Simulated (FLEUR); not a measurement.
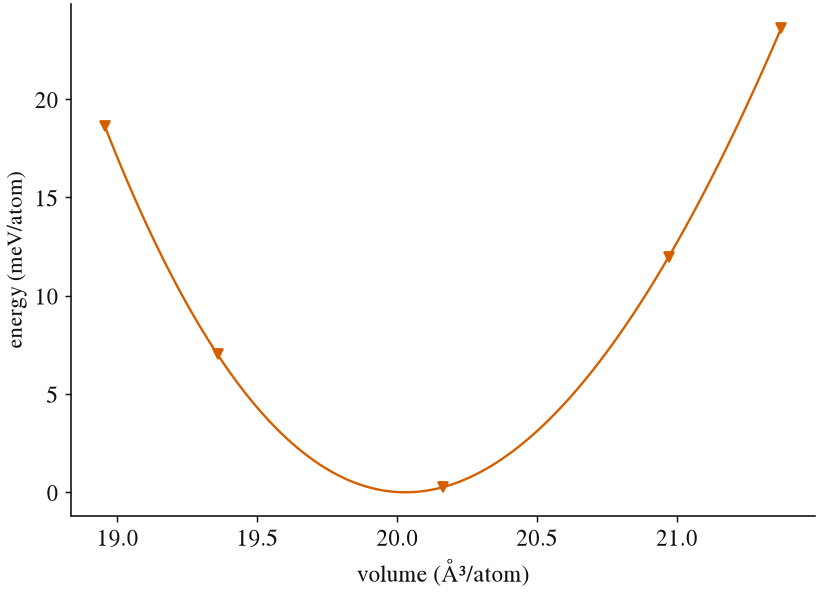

The plot gives the computed energy against volume for Si, space group Fd-3m (No. 227).

The given structure:
```xyz
2
Lattice="0.0000 2.7219 2.7219 2.7219 0.0000 2.7219 2.7219 2.7219 0.0000" Properties=species:S:1:pos:R:3 pbc="T T T"
Si    2.7219    2.7219    2.7219
Si    4.0828    4.0828    4.0828
```

Method: all-electron LAPW DFT, no spin polarisation; energies at scaled volumes of the given cell, shape and fractions fixed, counted from the fit's minimum, third-order Birch-Murnaghan fit (FLEUR MaX-R8.1 (patched build s14)). Level: WC.

| setting | value |
| --- | --- |
| k mesh | 8×8×8 |
| occupations | Fermi–Dirac |
| smearing width | 0.05 eV |
| potentials | all electron |
| program settings | basis FLAPW, kmax 4.15 1/bohr |

This calculation gives: equilibrium volume 20.03 Å³/atom and bulk modulus 94.0 GPa.

Now the level changes from WC to revPBE. Predict the effect.

The equilibrium volume rises from 20.03 to 20.72 Å³/atom (+3.4 %) and the bulk modulus falls from 94.0 to 86.1 GPa (−8.4 %).

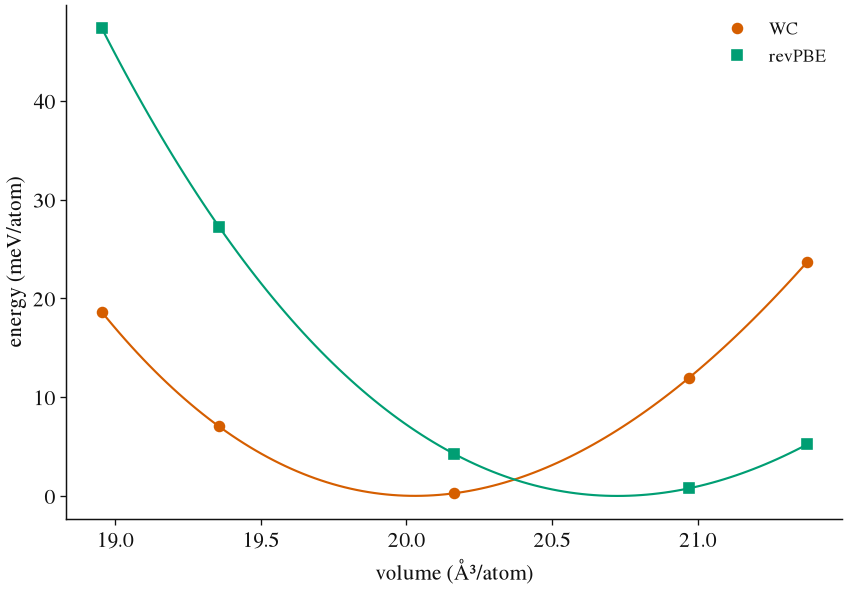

The two results together.

V0 and the bulk modulus come from third-order Birch–Murnaghan fits.
